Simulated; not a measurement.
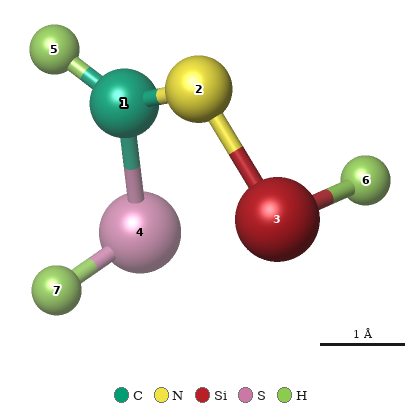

**Figure 1.** The structure (ball-and-stick view, seen at a tilt; atoms are numbered from 1 in the order of the input). Bond lengths as drawn: C–H 1.09 Å, C–N 1.24 Å, C–S 1.87 Å, H–S 1.35 Å, H–Si 1.53 Å and N–Si 1.83 Å.

# Run report: CH$_{3}$NSSi, single-point calculation

CH$_{3}$NSSi, computed with RKS B3LYP-D4/def2-TZVPP.

The geometry comes from this level: PBE0-D4/def2-TZVP.

Input file
```yaml
crystal:
  periodic: [false, false, false]
  atoms:
    - {symbol: C, position_ang: [-1.210962, -0.083344, -0.214756]}
    - {symbol: N, position_ang: [-0.493426, 0.021629, 0.791782]}
    - {symbol: Si, position_ang: [1.225489, -0.067415, 0.184375]}
    - {symbol: S, position_ang: [-0.298616, 0.035027, -1.841829]}
    - {symbol: H, position_ang: [-2.294854, -0.178548, -0.286023]}
    - {symbol: H, position_ang: [1.395435, 1.445273, 0.079927]}
    - {symbol: H, position_ang: [-0.383840, -1.268581, -2.166590]}
basis:
  gaussian: {orbitals: def2-TZVPP}
hamiltonian: {xc: {name: B3LYP}, dispersion: d4}
```

Hardware: 2 threads of Arm Neoverse V2, 23 GiB of memory available, shared host.

Command:
```bash
dft run in.yaml --threads 2 --pin off --events-out ev --progress --plain --max-ram 4352MiB
```

Log
```
Functional definition: B3LYP
  name "B3LYP"
  cite "Stephens, Devlin, Chabalowski & Frisch, J. Phys. Chem. 98, 11623 (1994) doi:10.1021/j100096a001"
  cite "Becke, Phys. Rev. A 38, 3098 (1988) doi:10.1103/PhysRevA.38.3098"
  cite "Lee, Yang & Parr, Phys. Rev. B 37, 785 (1988) doi:10.1103/PhysRevB.37.785"
  cite "Vosko, Wilk & Nusair, Can. J. Phys. 58, 1200 (1980) doi:10.1139/p80-159"
  parameter a0 = 0.2
  parameter ax = 0.72
  parameter ac = 0.81
  exchange = (1 - a0 - ax)*slater_x + ax*b88_x + a0*exact_x
  correlation = (1 - ac)*vwn_rpa_c + ac*lyp_c
1099 factors; their error is unknown
mean field evaluation 1: about -21280.7263 eV, gradient 6.4e1 eV
mean field evaluation 2: about -21203.6616 eV, gradient 1.5e2 eV
mean field evaluation 4: about -21288.8631 eV, gradient 1.9e1 eV
mean field evaluation 8: about -21289.6415 eV, gradient 8.0e-2 eV
mean field evaluation 16: about -21289.6606 eV, gradient 1.0e-4 eV
mean field -21289.66061418 eV, -782.3805969208 hartree, gradient 3.8e-5 eV, S^2 0.000000; 0 other end points of the search recorded, 0 dependent functions left out
reference -21289.66084819 eV, -782.3806055207 hartree; 23, 23 occupied and 165, 165 virtual orbitals, 1099 factors
Total energy: -21289.99232134 eV, -782.3927869342 hartree
```

Summary

```tsv
quantity	value
outcome	converged
total energy	−21289.9923 eV
mean-field energy	−21289.6608 eV
dispersion energy	−0.3315 eV
SCF solution under orbital rotations	stable
wall time	3 s (CPU time 5.7 s)
peak memory	0.31 GiB
```
